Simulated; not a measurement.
# Vibrational modes of NaBi

NaBi in the tetragonal space group P4/mmm. The arrows show how the atoms move in two of the vibrations at the zone centre; half a period later all arrows turn round. Modes computed with PBEsol by linear response (a plane-wave cutoff of 1197 eV and 14 × 14 × 10 k-points), at the computed lattice constants.

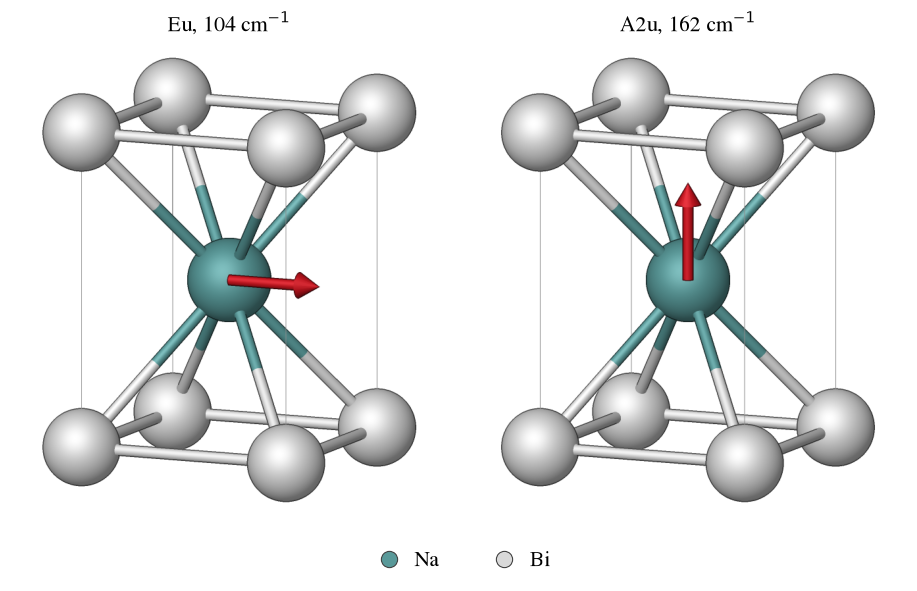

- The Eu mode at 104 cm⁻¹ is twofold, so the motion can also point elsewhere; in it the Na and Bi atoms move against each other, Na 9.1 times as far as Bi, the inverse of their mass ratio.
- The A2u mode at 162 cm⁻¹: the Na and Bi atoms move against each other, Na 9.1 times as far as Bi, the inverse of their mass ratio.

Cost of the run (DFPT phonons, PBEsol, NaBi, 2 atoms, k-mesh 14×14×10, cutoff 1197.3 eV): 58 s of wall time on 8 threads of Intel Xeon at 2.60GHz (Ice Lake), shared host.
